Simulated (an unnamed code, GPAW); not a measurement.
# Accuracy in the optics of Ga2SeO (model structure)

Settings are changed, step by step, from a base run on Ga2SeO (model structure). The cell was made here by substitution or stacking, whether or not such a phase is known. The cell is first relaxed with the unnamed code.

Calculated with GPAW 26.7.0; DFT, PBE, plane-wave PAW (GPAW data sets), scalar-relativistic, RPA, optical limit.

### 1. The structure

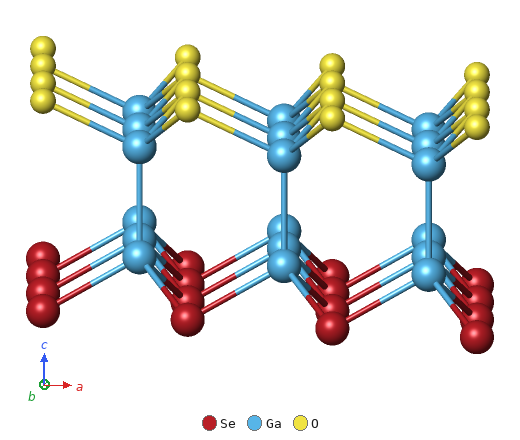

Start, viewed nearly edge on; selenium red, gallium blue, oxygen yellow. 3×3×1 cells are drawn. Bonds to atoms that aren't drawn are left out. Some periodic images of atoms are drawn too.

The cell holds 4 atoms: 1 Se, 2 Ga and 1 O. Its edges and angles: a = 3.448 Å, b = 3.448 Å, c = 32.521 Å, α = 90.0°, β = 90.0°, γ = 120.0°. All S replaced by O in a single layer of Ga2SeS. Vacuum lies along c. The height across the vacuum is the one that the program set for its solve, not the one typed.

Structure file:

```cif
data_structure
_symmetry_space_group_name_H-M 'P 1'
_symmetry_Int_Tables_number 1
_cell_length_a 3.4483
_cell_length_b 3.4483
_cell_length_c 32.5209
_cell_angle_alpha 90.000
_cell_angle_beta 90.000
_cell_angle_gamma 120.000
_cell_volume 334.88
loop_
_atom_site_label
_atom_site_type_symbol
_atom_site_fract_x
_atom_site_fract_y
_atom_site_fract_z
_atom_site_occupancy
Se1 Se 0.00000 0.00000 0.25142 1
Ga2 Ga 0.66667 0.33333 0.35614 1
Ga3 Ga 0.66667 0.33333 0.28579 1
O4 O 0.00000 0.00000 0.38550 1
```

### 2. Relaxation

The structure was built or cut out here, so it is relaxed before any spectrum is computed.

This step: DFT, PBE, plane-wave PAW, default files, scalar-relativistic, relaxation (unnamed code).

Contents of input.yaml:

```yaml
crystal:
  lattice:
    - [3.4482511101, 2.9e-09, 0.0]
    - [-1.7241255575, 2.9862730585, 0.0]
    - [0.0, 0.0, 20.71316188]
  atoms:
    - { symbol: Se, position: [0.0, 0.0, 0.39474257] }
    - { symbol: Ga, position: [0.6666666667, 0.3333333333, 0.55916283] }
    - { symbol: Ga, position: [0.6666666667, 0.3333333333, 0.44870689] }
    - { symbol: O, position: [0.0, 0.0, 0.60525743] }
  periodic: [true, true, false]
kpoints:
  mp_grid: { grid: [8, 8, 1] }
scf:
  occupations: { method: fermi_dirac, width: 0.05 }
hamiltonian:
  xc: pbe
output:
  forces: true
  stress: true
  write_density: true
  write_potential: true
  elf: true
  volumetric_format: npy
relax:
  f_tol: 0.02
  max_steps: 50
  cell: {}
```

Command:

```
$ dft run input.yaml --threads 1 --pin off --max-ram 4096MiB --backend cpu --events-out ev --progress --plain --runs-dir out
```

Numbers of over 12 decimals in the logs are rounded to 6 here.

What it wrote:

```text
[...]
cell:  # Å, volume = 337.7101 Å³
    - [3.462787, 2.8765830230139804e-9, 0]
    - [-1.731393, 2.998861, 0]
    - [0, 0, 32.520857]
  atoms:
    - { symbol: Se, position: [2.312964634590123e-17, -1.2993890019905893e-17, 0.246839] }
    - { symbol: Ga, position: [0.666667, 0.333333, 0.364141] }
    - { symbol: Ga, position: [0.666667, 0.333333, 0.287658] }
    - { symbol: O, position: [2.312964634566432e-17, -1.2499912074869272e-17, 0.380213] }
[key lines of the parts left out:]
SCF converged after 9 iterations
Free energy (F): -13603.293144 eV
Fermi energy:    -4.781695 eV
P = ½ c Tr σ = 0.0342 N/m
```

Elapsed: 45 s, on 1 thread of Arm Neoverse V2, shared host; peak memory 0.51 GiB.

With the open boundary the program solves in a cell lengthened to 32.5 Å along the normal; volumes below are of that cell.

Relaxation path:

| step | energy less that of the first step (eV) | largest force component (eV/Å) | volume (Å³) |
| --- | --- | --- | --- |
| 1 | 0.0000 | 4.4941 | 334.88 |
| 2 | -0.9689 | 0.8674 | 340.97 |
| 3 | -1.0079 | 0.1739 | 337.05 |
| 4 | -1.0095 | 0.0294 | 337.45 |
| 5 | -1.0095 | 0.0017 | 337.71 |
| 6* | -1.0103 | 0.0017 | 337.71 |

Relaxation steps marked * repeat the geometry before them on a plane-wave basis chosen anew for their cell, so energy and pressure can jump there.

The run keeps the 6 symmetry operations that it works with, so distortions that break them were not tested.

| cell as run | before | after | change |
| --- | --- | --- | --- |
| a (Å) | 3.448 | 3.463 | +0.4 % |
| b (Å) | 3.448 | 3.463 | +0.4 % |

The atoms that moved most (Å, along periodic axes as changes of fractional coordinates times the final cell, across vacuum about the mean position):

| atom | dx | dy | dz | length |
| --- | --- | --- | --- | --- |
| Ga2 | 0.000 | 0.000 | 0.260 | 0.260 |
| O4 | 0.000 | 0.000 | -0.172 | 0.172 |
| Se1 | 0.000 | 0.000 | -0.149 | 0.149 |
| Ga3 | 0.000 | 0.000 | 0.061 | 0.061 |

Final coordinates:

```xyz
4
Lattice="3.4628 0.0000 0.0000 -1.7314 2.9989 0.0000 0.0000 0.0000 32.5209" Properties=species:S:1:pos:R:3
Se    0.0000    0.0000    8.0274
Ga    1.7314    0.9996   11.8422
Ga    1.7314    0.9996    9.3549
O     0.0000    0.0000   12.3648
```

The relaxation ends with a largest force component of 0.0017 eV/Å.

### 3. Ground state

The self-consistent density comes first; it also tells whether there is a gap, which decides the occupations and the need for a Drude term.

This step: DFT, PBE, plane-wave PAW (GPAW data sets), scalar-relativistic, ground state (GPAW 26.7.0).

The cell differs from the one that the last finished run ended in (c 32.521 → 20.713 Å).

Contents of gs.py:

```python
from ase import Atoms
from ase.dft.bandgap import bandgap
from gpaw import GPAW, PW, FermiDirac

atoms = Atoms(['Se', 'Ga', 'Ga', 'O'],
              cell=[[3.462786737600, 0.000000002893, 0.000000000000],
                    [-1.731393371306, 2.998861281203, 0.000000000000],
                    [0.000000000000, 0.000000000000, 20.713161880000]],
              scaled_positions=[[0.000000000000, 1.000000000000, 0.395298104600],
                                [0.666666666667, 0.333333333333, 0.579468193600],
                                [0.666666666667, 0.333333333333, 0.459385556700],
                                [0.000000000000, 1.000000000000, 0.604701895400]],
              pbc=[True, True, False])
atoms.calc = GPAW(mode=PW(400), xc='PBE', kpts={'size': (7, 7, 1), 'gamma': True},
                  occupations=FermiDirac(0.05), maxiter=150, txt='gs.txt')
print('energy (eV)', atoms.get_potential_energy())
print('Fermi level (eV)', atoms.calc.get_fermi_level())
print('valence electrons', atoms.calc.get_number_of_electrons())
print('gap (eV)', bandgap(atoms.calc, output=None)[0])
print('direct gap (eV)', bandgap(atoms.calc, direct=True, output=None)[0])
atoms.calc.write('gs.gpw')
```

Command:

```
$ OMP_NUM_THREADS=1 python gs.py
```

What it wrote:

```text
__  _  _
 | _ |_)|_||  |
 |__||  | ||/\| - 26.7.0

Versions:
  Python: 3.12.14
  ASE:    3.29.0
  Numpy:  2.5.5
  Scipy:  1.18.1
  Libxc:  7.0.0

Input parameters:
  mode=PW(ecut=400.0),
  kpts=MonkhorstPack(size=(7, 7, 1), gamma=True),
  maxiter=150,
  occupations=Occupations(name='fermi-dirac', width=0.05, fixmagmom=False),
  xc=XC(name='PBE')

Diagonalizing LCAO Hamiltonian
Converting LCAO to pw mode

        O

[...]
|          2 |        -8.603 |     2.000 |
[...]
|         13 |         3.801 |     0.000 |
|         14 |         4.353 |     0.000 |

Gap: 0.384 eV
Transition (v -> c):
  (s=0, k=0, n=8, [0.00, 0.00, 0.00]) -> (s=0, k=0, n=9, [0.00, 0.00, 0.00])
No difference between direct/indirect transitions
vacuum-level: 3.478  # V

--- standard output ---
energy (eV) -15.929888
Fermi level (eV) -1.348936
valence electrons 18.0
gap (eV) 0.383947
direct gap (eV) 0.383947
[key lines of the parts left out:]
Converged in 11 steps
Free energy:     -15.930183
dipole moment: (-7.809461, -21.565744, 0.003185)  # |e|*Ang
```

Numbers from this step:

- energy: -15.93 eV
- Fermi energy: -1.349 eV
- gap on the k-mesh: 0.3839 eV
- direct gap on the mesh: 0.3839 eV
- electrons: 18

There is a gap, 0.38 eV on this mesh (points off the mesh can give less), so no carriers' term is needed.

### 4. Bands for the response

At the fixed density, many empty bands are solved on the mesh of the response, since the spectrum sums over them.

This step: DFT, PBE, plane-wave PAW (GPAW data sets), scalar-relativistic, bands at fixed density (GPAW 26.7.0).

Contents of nscf.py:

```python
from ase.dft.bandgap import bandgap
from gpaw import GPAW, FermiDirac

calc = GPAW('gs.gpw').fixed_density(kpts={'size': (24, 24, 1), 'gamma': True}, nbands=56, convergence={'bands': 50},
                                    occupations=FermiDirac(0.001), txt='nscf.txt')
print('gap (eV)', bandgap(calc, output=None)[0])
print('direct gap (eV)', bandgap(calc, direct=True, output=None)[0])
print('top band over the Fermi level (eV)', min(calc.get_eigenvalues(kpt=k)[49] for k in range(len(calc.get_ibz_k_points()))) - calc.get_fermi_level())
calc.write('full.gpw', mode='all')
```

Command:

```
$ OMP_NUM_THREADS=1 python nscf.py
```

What it wrote:

```text
Diagonalizing LCAO Hamiltonian
Converting LCAO to pw mode
convergence criteria:
- Maximum integral of absolute [eigenst]ate change: 4e-08 eV^2 / valence electron
maximum number of iterations: 150

SCF iterations
|iter     |      energy | eigst |  dens |
|iter:   1||             | +3.59 |       |
|iter:   2||             | +2.22 |       |
|iter:   3||             | +1.18 |       |
[...]
|iter:  15||             | -6.91 |       |
|iter:  16||             | -7.19 |       |
|iter:  17||             | -7.48c|       |
SCF steps: 17
  __  _  _
 | _ |_)|_||  |
 |__||  | ||/\| - 26.7.0

Versions:
  Python: 3.12.14
  ASE:    3.29.0
  Numpy:  2.5.5
  Scipy:  1.18.1
  Libxc:  7.0.0

Input parameters:
  mode=PW(ecut=400.0),
  convergence={'bands': 50},
  gpts=array([16, 16, 96]),
  kpts=MonkhorstPack(size=(24, 24, 1), gamma=True),
  maxiter=150,
  nbands=56,
  occupations=Occupations(name='fermi-dirac', width=0.001, fixmagmom=False),
  parallel={},
  xc=XC(name='PBE')

--- standard output ---
gap (eV) 0.383947
direct gap (eV) 0.383947
top band over the Fermi level (eV) 18.993489
```

### 5. Dielectric function, RPA

Local fields let the induced charge screen the field inside the cell, which as a rule lowers ε, most along directions where the density is uneven.

This step: DFT, PBE, plane-wave PAW (GPAW data sets), scalar-relativistic, RPA, optical limit (GPAW 26.7.0).

Contents of df.py:

```python
from gpaw.response.df import DielectricFunction

df = DielectricFunction('full.gpw', frequencies={'type': 'nonlinear', 'domega0': 0.03, 'omega2': 8},
                        ecut=50,
                        eta=0.05,
                        nbands=50,
                        truncation='2D',
                        txt='df.txt')
for direction in ['x', 'z']:
    df.get_polarizability(xc='RPA', direction=direction, filename=f'df_{direction}.csv')
```

Command:

```
$ OMP_NUM_THREADS=1 python df.py
```

What it wrote:

```text
Using integrator: PointIntegrator
NonLinearFrequencyDescriptor(from 0.000 to 40.525 eV, 437 points)
Nonperiodic BCs:  [False False  True]
Using integrator: PointIntegrator
NonLinearFrequencyDescriptor(from 0.000 to 40.525 eV, 437 points)
Nonperiodic BCs:  [False False  True]

Calculating chi0 body with:
    Ground state adapter containing:
    Number of spins: 1
    Number of kpoints: 576
    Number of irreducible kpoints: 61
    Number of completely occupied states: 9
    Number of partially occupied states: 9

    Linear response parametrization:
    q_c: [0.0, 0.0, 0.0]
[...]
Calculating chi0 optical extensions with:
    Ground state adapter containing:
    Number of spins: 1
    Number of kpoints: 576
    Number of irreducible kpoints: 61
    Number of completely occupied states: 9
    Number of partially occupied states: 9

    Linear response parametrization:
    Number of frequency points: 437
    Planewave cutoff: 50.0
    Number of bands: 50
    Number of planewaves: 137
    Broadening (eta): 0.05
Integrating chi0 head and wings.

Symmetries of q_c:
    Direct symmetries (Uq -> q): 6
    Indirect symmetries (TUq -> q): 6
In total 12 allowed symmetries.

61 groups of equivalent kpoints. 89.409722% reduction.

Integral kind: spectral function wings
```

Numbers from this step:

```
static polarisability along x : 4.774 Å
```

The absorbance of the free sheet, E ∥ x has structure finer than the step of the table below, so its rows give means over 1 eV, whole bins alone (the curve runs from 0 to 19.0 eV). Peaks (eV: height): 2.8: 7.08, 4.6: 19.0, 5.2: 13.0, 5.7: 20.6, 6.7: 17.5, 7.2: 16.4, 8.3: 11.0.

Sum at mesh points, not converged in k; values under the direct gap are tails of Lorentzian lines. The absorbance of the free sheet, E ∥ x by photon energy; means over each step:

| photon energy (eV) | absorbance of the free sheet, E ∥ x (%) |
| --- | --- |
| 1 | 0.272 |
| 2 | 1.02 |
| 3 | 4.92 |
| 4 | 9.86 |
| 5 | 12.6 |
| 6 | 15.6 |
| 7 | 14.7 |
| 8 | 10.9 |
| 9 | 8.51 |
| 10 | 7.27 |
| 11 | 6.82 |
| 12 | 6.58 |
| 13 | 4.91 |
| 14 | 3.97 |
| 15 | 3.31 |
| 16 | 2.84 |
| 17 | 2.74 |
| 18 | 2.60 |

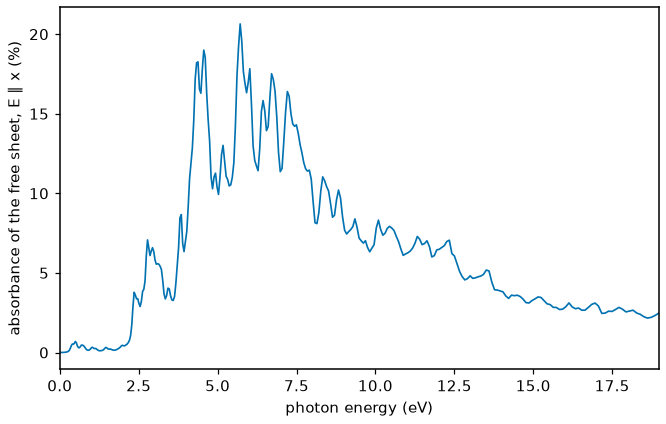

Absorbance of the free sheet, E ∥ x, plotted against photon energy.

### 6. Fewer bands

Transitions reach only as high as the empty bands summed, and the bands left out also lower the static response.

Changes to df.py since step 5:

```diff
@@ -5,6 +5,6 @@
                         eta=0.05,
-                        nbands=50,
+                        nbands=22,
                         truncation='2D',
                         txt='df.txt')
-for direction in ['x', 'z']:
+for direction in ['x']:
     df.get_polarizability(xc='RPA', direction=direction, filename=f'df_{direction}.csv')
```

Command:

```
$ OMP_NUM_THREADS=1 python df.py
```

What it wrote:

```text
Using integrator: PointIntegrator
NonLinearFrequencyDescriptor(from 0.000 to 29.487 eV, 390 points)
Nonperiodic BCs:  [False False  True]
Using integrator: PointIntegrator
NonLinearFrequencyDescriptor(from 0.000 to 29.487 eV, 390 points)
Nonperiodic BCs:  [False False  True]

Calculating chi0 body with:
    Ground state adapter containing:
    Number of spins: 1
    Number of kpoints: 576
    Number of irreducible kpoints: 61
    Number of completely occupied states: 9
    Number of partially occupied states: 9

    Linear response parametrization:
    q_c: [0.0, 0.0, 0.0]
[...]
Calculating chi0 optical extensions with:
    Ground state adapter containing:
    Number of spins: 1
    Number of kpoints: 576
    Number of irreducible kpoints: 61
    Number of completely occupied states: 9
    Number of partially occupied states: 9

    Linear response parametrization:
    Number of frequency points: 390
    Planewave cutoff: 50.0
    Number of bands: 22
    Number of planewaves: 137
    Broadening (eta): 0.05
Integrating chi0 head and wings.

Symmetries of q_c:
    Direct symmetries (Uq -> q): 6
    Indirect symmetries (TUq -> q): 6
In total 12 allowed symmetries.

61 groups of equivalent kpoints. 89.409722% reduction.

Integral kind: spectral function wings
```

This step gave:

```
static polarisability along x : 4.726 Å
```

The runs together. Table of absorbance of the free sheet by photon energy; read off at these points:

| photon energy (eV) | base run (%) | fewer bands (%) |
| --- | --- | --- |
| 0.0 | 0 | 0 |
| 1.0 | 0.293 | 0.293 |
| 2.0 | 0.441 | 0.441 |
| 2.8 | 6.83 | 6.79 |
| 3.0 | 6.04 | 6.02 |
| 4.0 | 7.26 | 7.25 |
| 4.4 | 17.5 | 17.4 |
| 4.6 | 18.6 | 18.6 |
| 5.0 | 10.2 | 10.2 |
| 5.7 | 20.2 | - |
| 6.0 | 17.5 | - |
| 6.7 | 17.2 | - |
| 7.0 | 11.4 | - |
| 7.2 | 16.2 | - |
| 8.0 | 10.1 | - |
| 9.0 | 7.99 | - |
| 10.0 | 7.42 | - |
| 11.0 | 6.24 | - |
| 12.0 | 6.47 | - |
| 13.0 | 4.82 | - |
| 14.0 | 3.84 | - |
| 15.0 | 3.31 | - |
| 16.0 | 2.83 | - |
| 17.0 | 3.03 | - |
| 18.0 | 2.58 | - |

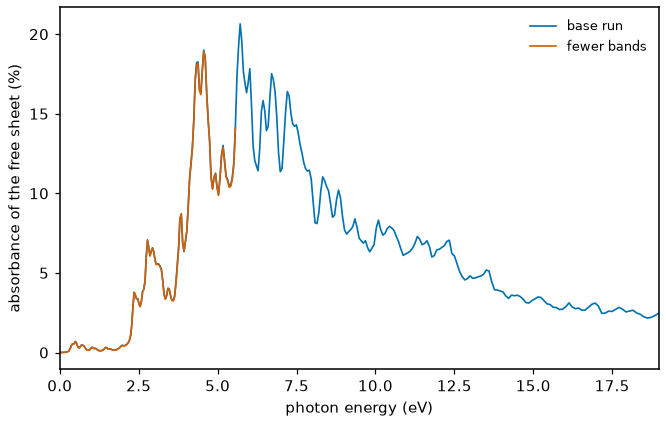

Absorbance of the free sheet, plotted against photon energy.

The static polarisability goes from 4.77 to 4.73 Å.

### 7. Broadening, 0.3 eV

Only the lines' width or shape changes, not the transitions.

Changes to df.py since step 6:

```diff
@@ -4,4 +4,4 @@
                         ecut=50,
-                        eta=0.05,
-                        nbands=22,
+                        eta=0.3,
+                        nbands=50,
                         truncation='2D',
```

Command:

```
$ OMP_NUM_THREADS=1 python df.py
```

What it wrote:

```text
Using integrator: PointIntegrator
NonLinearFrequencyDescriptor(from 0.000 to 40.525 eV, 437 points)
Nonperiodic BCs:  [False False  True]
Using integrator: PointIntegrator
NonLinearFrequencyDescriptor(from 0.000 to 40.525 eV, 437 points)
Nonperiodic BCs:  [False False  True]

Calculating chi0 body with:
    Ground state adapter containing:
    Number of spins: 1
    Number of kpoints: 576
    Number of irreducible kpoints: 61
    Number of completely occupied states: 9
    Number of partially occupied states: 9

    Linear response parametrization:
    q_c: [0.0, 0.0, 0.0]
[...]
Calculating chi0 optical extensions with:
    Ground state adapter containing:
    Number of spins: 1
    Number of kpoints: 576
    Number of irreducible kpoints: 61
    Number of completely occupied states: 9
    Number of partially occupied states: 9

    Linear response parametrization:
    Number of frequency points: 437
    Planewave cutoff: 50.0
    Number of bands: 50
    Number of planewaves: 137
    Broadening (eta): 0.3
Integrating chi0 head and wings.

Symmetries of q_c:
    Direct symmetries (Uq -> q): 6
    Indirect symmetries (TUq -> q): 6
In total 12 allowed symmetries.

61 groups of equivalent kpoints. 89.409722% reduction.

Integral kind: spectral function wings
```

Numbers from this step:

- static polarisability along x: 4.435 Å
- strongest absorbance peak: 5.825 eV
- peak absorbance: 14.96 %

The absorbance of the free sheet has structure finer than the step of the table below, so its rows give means over 1 eV, whole bins alone (the curve runs from 0 to 19.0 eV). Peaks (eV: height): base run 2.8: 7.08, 4.6: 19.0, 5.2: 13.0, 5.7: 20.6, 6.7: 17.5, 7.2: 16.4, 8.3: 11.0; broadening, 0.3 eV 5.8: 15.0.

The runs together. The absorbance of the free sheet by photon energy; means over each step:

| photon energy (eV) | base run (%) | broadening, 0.3 eV (%) |
| --- | --- | --- |
| 1 | 0.272 | 0.328 |
| 2 | 1.02 | 1.30 |
| 3 | 4.92 | 4.58 |
| 4 | 9.86 | 9.13 |
| 5 | 12.6 | 12.4 |
| 6 | 15.6 | 14.3 |
| 7 | 14.7 | 13.7 |
| 8 | 10.9 | 11.0 |
| 9 | 8.51 | 8.77 |
| 10 | 7.27 | 7.54 |
| 11 | 6.82 | 6.97 |
| 12 | 6.58 | 6.46 |
| 13 | 4.91 | 5.21 |
| 14 | 3.97 | 4.21 |
| 15 | 3.31 | 3.52 |
| 16 | 2.84 | 3.09 |
| 17 | 2.74 | 2.90 |
| 18 | 2.60 | 2.69 |

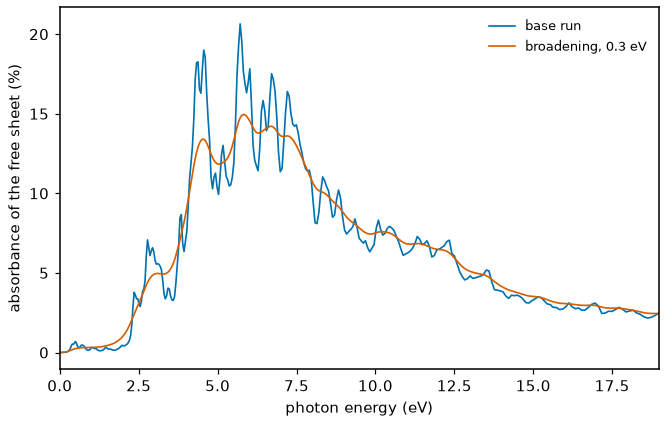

Absorbance of the free sheet, plotted against photon energy.

The static polarisability goes from 4.77 to 4.44 Å.

### 8. One more variant

In this try the input is made faulty on purpose, to show what that does.

Changes to df.py since step 7:

```diff
@@ -4,4 +4,4 @@
                         ecut=50,
-                        eta=0.3,
-                        nbands=50,
+                        eta=0.05,
+                        nbands=110,
                         truncation='2D',
```

Command:

```
$ OMP_NUM_THREADS=1 python df.py
```

What it wrote:

```text

--- standard output ---
[traceback left out]
AssertionError: (110, 56)
```

The run ended with an error.

The fault put into the input: more bands than the ground-state file holds.

The base run's input doesn't have this fault.

(Continued in part 2 of 2.)

[Machine, clock and banner lines and Python warnings are left out of the logs.]

[Logs are printed without paths, hosts, clocks, repeated set-up lines and the standing remarks that a program may print on its own settings, such as how far it seeks lower states.]

[Hosts, paths, dates, database ids (printed as entryN), source tags and the programs' standing remarks are cut or masked in the printed files.]
